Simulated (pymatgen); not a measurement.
# Rb₂MnF₄: X-ray powder diffraction

Rb₂MnF₄ (space group I4/mmm, No. 139); a = 4.227 Å and c = 13.799 Å (computed by DFT). What is shown is a simulation from the crystal structure: Cu Kα radiation (1.5418 Å), from 10° to 85°, kinematic theory, B factors of 0.5 to 0.8 Å². Lines under 1 % of the strongest are left out.

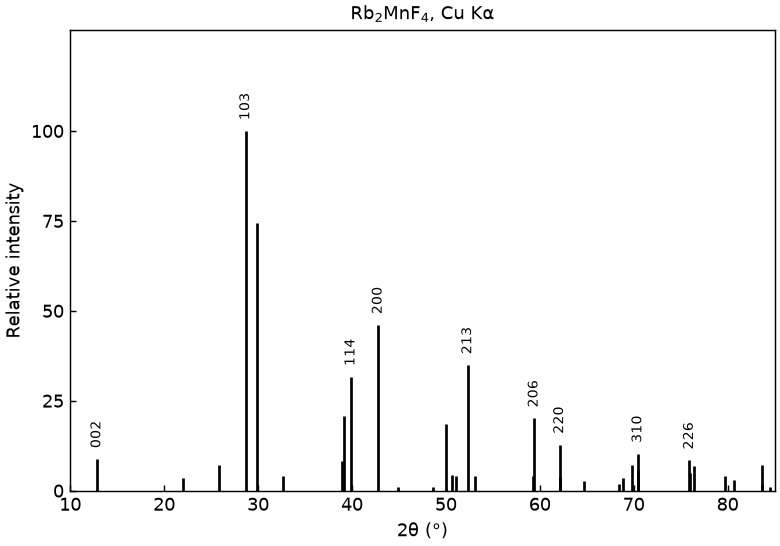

The highest line, (103), stands at 2θ = 28.68° (d = 3.112 Å). The next strongest, (110) at 29.89°, reaches 75 % of it. Beyond 55° no line exceeds 21 %; atomic scattering factors for X-rays fall with angle. The first line, (002) at 12.83°, comes from the widest-spaced planes that reflect noticeably, 6.900 Å apart. No line with an odd h + k + l appears, since the cell is body-centred.

The nine strongest lines:

```
2θ (°)  d (Å)  hkl  planes  relative intensity
 28.68  3.112  103       8                 100
 29.89  2.989  110       4                  75
 39.17  2.300  006       2                  21
 39.91  2.259  114       8                  32
 42.79  2.114  200       4                  46
 50.04  1.823  116       8                  19
 52.32  1.748  213      16                  35
 59.39  1.556  206       8                  20
 62.11  1.494  220       4                  13
```

Cost of the run (pymatgen, X-ray powder pattern, Rb2MnF4): 1.2 s of wall time on 1 thread of Arm Neoverse V2, shared host.
